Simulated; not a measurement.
Run report: Al$_{8}$Ga$_{24}$CuN$_{32}$ (charge +1), single-point calculation (part 1 of 3)

- system: Al$_{8}$Ga$_{24}$CuN$_{32}$ (defect cell, 65 atoms in the cell, total charge +1)
- method: DFT PBE, scalar-relativistic, plane waves, PAW, spin-polarised

The structure derives from a Materials Project entry.

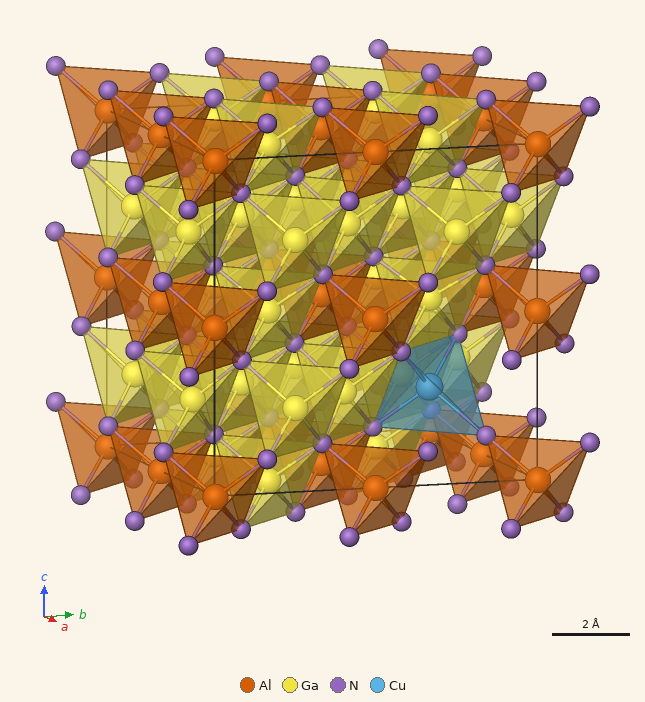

Fig. 1: The structure as given in the input (polyhedral view of the cell of the calculation, seen slightly off an axis; polyhedra are completed across the faces of the cell). An atom can appear more than once, as a periodic image.

Input:
```yaml
crystal:
  lattice:
    - [8.943371, 0.0, 0.0]
    - [0.0, 8.943371, 0.0]
    - [0.0, 0.0, 8.943371]
  atoms:
    - { symbol: Al, position: [0.0023962998, 0.0022715053, -0.0020192874] }
    - { symbol: Al, position: [0.0007401807, 0.0006187254, 0.5008181854] }
    - { symbol: Al, position: [0.0007515101, 0.4994146288, -0.0003943257] }
    - { symbol: Al, position: [0.0024271811, 0.497731468, 0.5025081547] }
    - { symbol: Al, position: [0.4995435519, 0.00061375, -0.0003767705] }
    - { symbol: Al, position: [0.4978954804, 0.0022593174, 0.5024898191] }
    - { symbol: Al, position: [0.4978705198, 0.4977278174, -0.0020469778] }
    - { symbol: Al, position: [0.4995542036, 0.4993894792, 0.5008127024] }
    - { symbol: Ga, position: [0.2501577227, 0.2499943903, -0.0007108458] }
    - { symbol: Ga, position: [0.2501751259, 0.2499855223, 0.5011968764] }
    - { symbol: Ga, position: [0.2501619019, 0.7500004057, -0.0027156099] }
    - { symbol: Ga, position: [0.2501719315, 0.7500082336, 0.503167651] }
    - { symbol: Ga, position: [0.7501705881, 0.2499954066, -0.002697726] }
    - { symbol: Ga, position: [0.7501867895, 0.2500081167, 0.5031812263] }
    - { symbol: Ga, position: [0.7501581436, 0.7499963003, -0.015400654] }
    - { symbol: Ga, position: [0.7501821176, 0.749992071, 0.515851576] }
    - { symbol: Ga, position: [0.2501786728, 0.0029630636, 0.250230037] }
    - { symbol: Ga, position: [0.2501636626, 0.0009634501, 0.7502243195] }
    - { symbol: Ga, position: [0.2501663309, 0.497068951, 0.2502411113] }
    - { symbol: Ga, position: [0.2501650821, 0.4990404926, 0.7502312922] }
    - { symbol: Ga, position: [0.7501897405, 0.0156172052, 0.250209771] }
    - { symbol: Ga, position: [0.7501758059, 0.0029634099, 0.7502282691] }
    - { symbol: Ga, position: [0.7501875335, 0.4843784938, 0.2502510916] }
    - { symbol: Ga, position: [0.750155948, 0.497072103, 0.7502381904] }
    - { symbol: Ga, position: [0.003086593, 0.2500063216, 0.2502367776] }
    - { symbol: Ga, position: [0.0011147692, 0.2499874224, 0.7502397822] }
    - { symbol: Ga, position: [0.0157880015, 0.7499753883, 0.2502639225] }
    - { symbol: Ga, position: [0.0031082982, 0.7500075707, 0.7502296344] }
    - { symbol: Ga, position: [0.497210787, 0.2499956042, 0.2502240011] }
    - { symbol: Ga, position: [0.4992106315, 0.2500008895, 0.7502140507] }
    - { symbol: Ga, position: [0.4845416439, 0.7500156252, 0.2502183943] }
    - { symbol: Ga, position: [0.497228256, 0.7499938157, 0.7502440946] }
    - { symbol: "N", position: [0.3773239812, 0.3771742681, 0.1218368287] }
    - { symbol: "N", position: [0.3778204276, 0.3776583421, 0.6225679204] }
    - { symbol: "N", position: [0.3749869548, 0.8798843963, 0.1203492675] }
    - { symbol: "N", position: [0.3773379813, 0.8783882581, 0.6230701971] }
    - { symbol: "N", position: [0.8800377982, 0.3748388481, 0.1203494389] }
    - { symbol: "N", position: [0.8785594729, 0.3771822895, 0.623080486] }
    - { symbol: "N", position: [0.8819565549, 0.8817904387, 0.1184199285], spin: 0.2 }
    - { symbol: "N", position: [0.8800412561, 0.8798854489, 0.6254040934] }
    - { symbol: "N", position: [0.3773440224, 0.122833214, 0.378618718] }
    - { symbol: "N", position: [0.3778103396, 0.1223601001, 0.877878565] }
    - { symbol: "N", position: [0.3749935151, 0.6201410065, 0.3800866045] }
    - { symbol: "N", position: [0.3773201259, 0.6216146495, 0.8773959435] }
    - { symbol: "N", position: [0.8800256883, 0.1251822319, 0.3800976766] }
    - { symbol: "N", position: [0.8785478303, 0.122829735, 0.8774139752] }
    - { symbol: "N", position: [0.8819955224, 0.6181826528, 0.3820442178], spin: 0.2 }
    - { symbol: "N", position: [0.8800292226, 0.6201449672, 0.8750444519] }
    - { symbol: "N", position: [0.1229978295, 0.3771813731, 0.3786362088] }
    - { symbol: "N", position: [0.1224991016, 0.377662587, 0.8778985982] }
    - { symbol: "N", position: [0.1253382303, 0.8798944208, 0.3801012751] }
    - { symbol: "N", position: [0.1229833211, 0.8784099819, 0.8774089259] }
    - { symbol: "N", position: [0.6202842218, 0.3748273142, 0.3801058252] }
    - { symbol: "N", position: [0.6217571989, 0.3771715641, 0.8774078537] }
    - { symbol: "N", position: [0.6183456766, 0.8818143563, 0.3820263711], spin: 0.2 }
    - { symbol: "N", position: [0.6202924697, 0.8798926345, 0.8750631857] }
    - { symbol: "N", position: [0.1229764143, 0.1228267391, 0.1218436543] }
    - { symbol: "N", position: [0.1224962158, 0.1223380175, 0.6225710601] }
    - { symbol: "N", position: [0.1253347636, 0.6201298202, 0.1203527212] }
    - { symbol: "N", position: [0.1229985666, 0.6216238032, 0.6230606088] }
    - { symbol: "N", position: [0.6202823134, 0.1251613895, 0.1203535309] }
    - { symbol: "N", position: [0.6217794092, 0.1228272629, 0.6230465948] }
    - { symbol: "N", position: [0.6183449664, 0.6182049476, 0.1183825425], spin: 0.2 }
    - { symbol: "N", position: [0.6202879959, 0.6201245455, 0.6254000225] }
    - { symbol: Cu, position: [0.7501968358, 0.7499770115, 0.250257698], spin: 0.2 }
magnetization:
  spin_polarized: true
total_charge: 1
basis:
  ecutwfc: 420
  fft_grid_basis: typed
kpoints:
  mp_grid: { grid: [2, 2, 2] }
hamiltonian:
  xc: pbe
  pseudopotentials: { kind: paw }
scf:
  occupations: { method: gaussian, width: 0.05 }
output:
  forces: true
  stress: false
  eigenvalues: true
  bader: true
  write_density: true
  volumetric_format: npy
  populations: true
```

Hardware: 8 threads of Intel Xeon (Granite Rapids), 32 GiB of memory available, shared host.

Command:
```bash
dft run input.yaml --threads 8 --pin off --max-ram 16384MiB --backend cpu --events-out ev --progress --plain --runs-dir out
```

What the program printed:
```
Engine: dft, x86_64-unknown-linux-gnu
Pseudopotentials: kind: paw
Pseudopotential: Al, paw, valence charge 3, recommended cutoff 420 eV (normal), Al.paw
Pseudopotential: Ga, paw, valence charge 13, recommended cutoff 420 eV (normal), Ga.paw
Pseudopotential: N, paw, valence charge 5, recommended cutoff 420 eV (normal), N.paw
Pseudopotential: Cu, paw, valence charge 19, recommended cutoff 420 eV (normal), Cu.paw
Functional definition: PBE
  parameter kappa = 0.804
  parameter beta = 0.06672455060314922
  exchange = pbe_x(kappa = kappa, mu = beta*pi^2/3)
  correlation = pbe_c(beta = beta)
Crystal: 65 atoms, lattice volume = 715.326 Å³
Basis set: ecut = 420 eV, 13949 PW (Γ), exchange–correlation on 120×120×120 points (8 copies of the dense FFT grid, shifted against one another)
Bands: 323, of which v1, the nominal top of the filled ones, is band 257 counted from 1 (256 counted from 0)
Symmetry: 1 space group operations
Space group: P1 (ITA 1), of the structure as read, at distance tolerance 8.9e-5 Å
Magnetic group: BNS 1.1 (UNI 1), of the structure as read, at distance tolerance 8.9e-5 Å
k-points: 8
Non-local potential: Al, projectors of the file, l = 0: 2, l = 1: 2, l = 2: 1
Non-local potential: Ga, projectors of the file, l = 0: 2, l = 1: 2, l = 2: 3, l = 3: 1
Non-local potential: N, projectors of the file, l = 0: 2, l = 1: 2, l = 2: 1
Non-local potential: Cu, projectors of the file, l = 0: 3, l = 1: 2, l = 2: 3, l = 3: 1
PAW form: soft (Blöchl's): semilocal exchange-correlation on the pseudo side does not see the compensation charge
PAW one-centre angular grid: Al, 110 points (default); XC on 64 Gauss nodes
PAW one-centre angular grid: Ga, 590 points (default); XC on 64 Gauss nodes
PAW one-centre angular grid: N, 110 points (default); XC on 64 Gauss nodes
PAW one-centre angular grid: Cu, 590 points (default); XC on 64 Gauss nodes
Initial density: superposition of atomic densities (chi_scale 0.1, normalization cell, long waves kept (reshape's long-wave potential 0.21 eV rms))
Starting moments: Σ|m| = 1 μB on 5 of 65 sites
Initial wavefunctions: pseudopotential atomic-orbital guess
Functional: x = pbe(κ = 0.804, μ = 0.2195149727645171), c = pbe(β = 0.06672455060314922)
SCF iter   1: F=—  HF=-114082.113538 eV  |F-HF|=—  |Δ(HF+E_count)|=         —  Δρ=5.92e-2 (↑5.75e-2 ↓5.92e-2)  dr2=9.36e1  dr2_m=1.41e-1  M=0.000 μB ∫|m|=0.241 μB  β_m=0.30  ethr=3.10e-3  ⟨swp⟩=5.6  Hψ=18564  notcnv=0  defer=232
preconditioner: auto → Resta (q_TF=auto, 2.582 Å⁻¹)  ε∞=4.5  [insulator: Δε(μ)=2.873 eV  Ē_g=16.745 eV  σ=0.050 eV  W_gap=1.00  n_scr=202 (ndim 8)  ℏωp=31.2 eV  f_vac=0.000  D(μ)=0.00/eV (n_scr^D=0)  ε∞_Penn≈4.5]
spin=Collinear: Resta preconditioning applied to the charge; magnetization (m = ρ↑ − ρ↓) channel mixes plain (no charge-response kernel on spin).
SCF iter   2: F=—  HF=-114062.426518 eV  |F-HF|=—  |Δ(HF+E_count)|=    1.97e1  Δρ=3.31e-2 (↑3.25e-2 ↓3.31e-2)  dr2=2.76e1  dr2_m=7.37e-2  M=0.000 μB ∫|m|=0.194 μB  β_m=0.30  ethr=3.10e-3  ⟨swp⟩=2.0  Hψ=7646  notcnv=0  defer=984
SCF iter   3: F=—  HF=-114055.459029 eV  |F-HF|=—  |Δ(HF+E_count)|=    6.97e0  Δρ=1.53e-2 (↑1.53e-2 ↓1.50e-2)  dr2=3.57e0  dr2_m=3.91e-2  M=0.000 μB ∫|m|=0.166 μB  β_m=0.30  ethr=3.10e-3  ⟨swp⟩=2.4  Hψ=8268  notcnv=0  defer=984
SCF iter   4: F=—  HF=-114054.841988 eV  |F-HF|=—  |Δ(HF+E_count)|=   6.17e-1  Δρ=5.44e-3 (↑5.44e-3 ↓3.92e-3)  dr2=3.73e-1  dr2_m=2.11e-2  M=0.000 μB ∫|m|=0.127 μB  β_m=0.30  ethr=6.95e-4  ⟨swp⟩=2.0  Hψ=6075  notcnv=0  defer=984
SCF iter   5: F=—  HF=-114054.870218 eV  |F-HF|=—  |Δ(HF+E_count)|=   2.82e-2  Δρ=2.77e-3 (↑2.77e-3 ↓2.67e-3)  dr2=7.58e-2  dr2_m=1.18e-2  M=0.000 μB ∫|m|=0.100 μB  β_m=0.30  ethr=7.26e-5  ⟨swp⟩=2.0  Hψ=8368  notcnv=0  defer=984
SCF iter   6: F=—  HF=-114054.905369 eV  |F-HF|=—  |Δ(HF+E_count)|=   3.52e-2  Δρ=2.13e-3 (↑2.13e-3 ↓1.88e-3)  dr2=3.81e-2  dr2_m=6.64e-3  M=0.000 μB ∫|m|=0.080 μB  β_m=0.30  ethr=1.47e-5  ⟨swp⟩=2.0  Hψ=4999  notcnv=0  defer=984
SCF iter   7: F=—  HF=-114054.929915 eV  |F-HF|=—  |Δ(HF+E_count)|=   2.45e-2  Δρ=9.61e-4 (↑6.60e-4 ↓9.61e-4)  dr2=2.50e-3  dr2_m=3.77e-3  M=0.000 μB ∫|m|=0.064 μB  β_m=0.30  ethr=7.41e-6  ⟨swp⟩=2.0  Hψ=8252  notcnv=0  defer=984
Mixer restart at iter 7: flushing history
spin-set hold released at iteration 7 (site moments contracting): the magnetisation degrees of freedom join the quasi-Newton model from the next iteration; the mixer history was flushed
SCF iter   8: F=—  HF=-114054.930954 eV  |F-HF|=—  |Δ(HF+E_count)|=   1.04e-3  Δρ=6.50e-4 (↑5.49e-4 ↓6.50e-4)  dr2=8.63e-4  dr2_m=2.15e-3  M=0.000 μB ∫|m|=0.051 μB  β_m=0.63  ethr=4.86e-7  ⟨swp⟩=2.0  Hψ=6731  notcnv=0  defer=984
SCF iter   9: F=—  HF=-114054.933435 eV  |F-HF|=—  |Δ(HF+E_count)|=   2.48e-3  Δρ=5.30e-4 (↑4.15e-4 ↓5.30e-4)  dr2=3.82e-3  dr2_m=1.17e-4  M=0.000 μB ∫|m|=0.017 μB  β_m=0.49  ethr=1.68e-7  ⟨swp⟩=2.9  Hψ=9436  notcnv=0  defer=984
SCF iter  10: F=—  HF=-114054.932694 eV  |F-HF|=—  |Δ(HF+E_count)|=   7.41e-4  Δρ=8.75e-5 (↑8.75e-5 ↓8.37e-5)  dr2=8.90e-5  dr2_m=1.66e-5  M=0.000 μB ∫|m|=0.009 μB  β_m=0.50  ethr=1.68e-7  ⟨swp⟩=2.9  Hψ=9333  notcnv=0  defer=984
SCF iter  11: F=—  HF=-114054.932666 eV  |F-HF|=—  |Δ(HF+E_count)|=   2.77e-5  Δρ=4.02e-5 (↑4.02e-5 ↓4.02e-5)  dr2=1.70e-5  dr2_m=5.64e-6  M=0.000 μB ∫|m|=0.005 μB  β_m=0.74  ethr=1.73e-8  ⟨swp⟩=2.0  Hψ=8296  notcnv=0  defer=984
SCF iter  12: F=—  HF=-114054.932677 eV  |F-HF|=—  |Δ(HF+E_count)|=   1.11e-5  Δρ=1.11e-5 (↑1.11e-5 ↓7.67e-6)  dr2=1.54e-6  dr2_m=8.37e-8  M=0.000 μB ∫|m|=0.001 μB  β_m=0.75  ethr=3.31e-9  ⟨swp⟩=2.0  Hψ=8296  notcnv=0  defer=984
SCF iter  13: F=—  HF=-114054.932677 eV  |F-HF|=—  |Δ(HF+E_count)|=   2.23e-8  Δρ=3.29e-6 (↑2.68e-6 ↓3.29e-6)  dr2=2.01e-7  dr2_m=6.30e-9  M=0.000 μB ∫|m|=0.000 μB  β_m=0.76  ethr=3.00e-10  ⟨swp⟩=2.0  Hψ=8296  notcnv=0  defer=984
SCF iter  14: F=—  HF=-114054.932678 eV  |F-HF|=—  |Δ(HF+E_count)|=   3.38e-8  Δρ=1.94e-6 (↑1.94e-6 ↓1.66e-6)  dr2=6.34e-8  dr2_m=1.42e-9  M=0.000 μB ∫|m|=0.000 μB  β_m=0.88  ethr=1.95e-11  ⟨swp⟩=14.9  Hψ=29022  notcnv=0
SCF iter  15: F=-114054.932678 eV  HF=-114054.932678 eV  |F-HF|=3.19e-9  |Δ(HF+E_count)|=   3.91e-9  Δρ=4.37e-7 (↑4.37e-7 ↓4.34e-7)  dr2=4.43e-9  dr2_m=5.19e-12  M=0.000 μB ∫|m|=0.000 μB  ethr=1.23e-11  ⟨swp⟩=3.2  Hψ=12814  notcnv=0
SCF 1 converged in 15 iterations: F = -114054.932678 eV  dr2 = 4.43e-9
  greatest PAW one-centre occupation: 1.000 electrons in one spin orbital (limit 2), on the Cu atom at site 64 (counted from 0), in its partial waves of l = 0
```

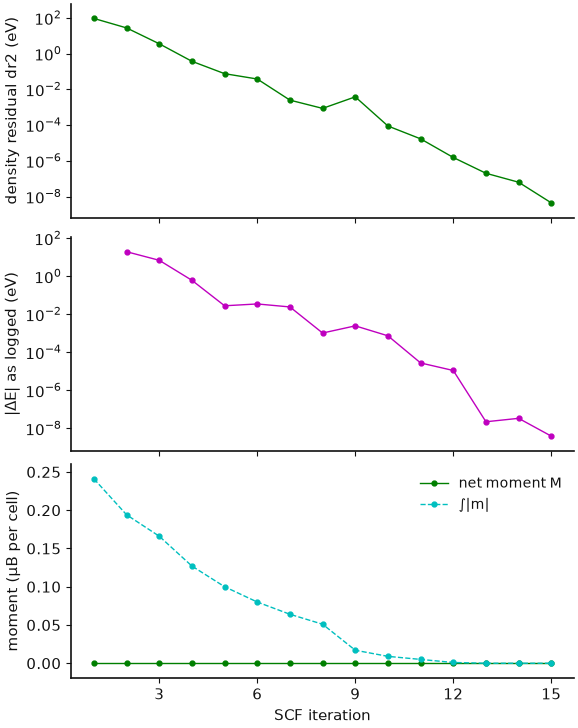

Fig. 2: Convergence of the self-consistent field: density residual dr2, size of the energy change and magnetic moment against the SCF iteration. The residual comes down, with one marked jump up, by a factor of about 4, at step 9. The net moment stays at 0.0 μB per cell, and ∫|m| falls to zero.

The run behind this (65 atoms in its input) took 2 min on 8 threads of Intel Xeon 6975P-C (Granite Rapids). The machine was shared, so the time is rough. The program was a development build.
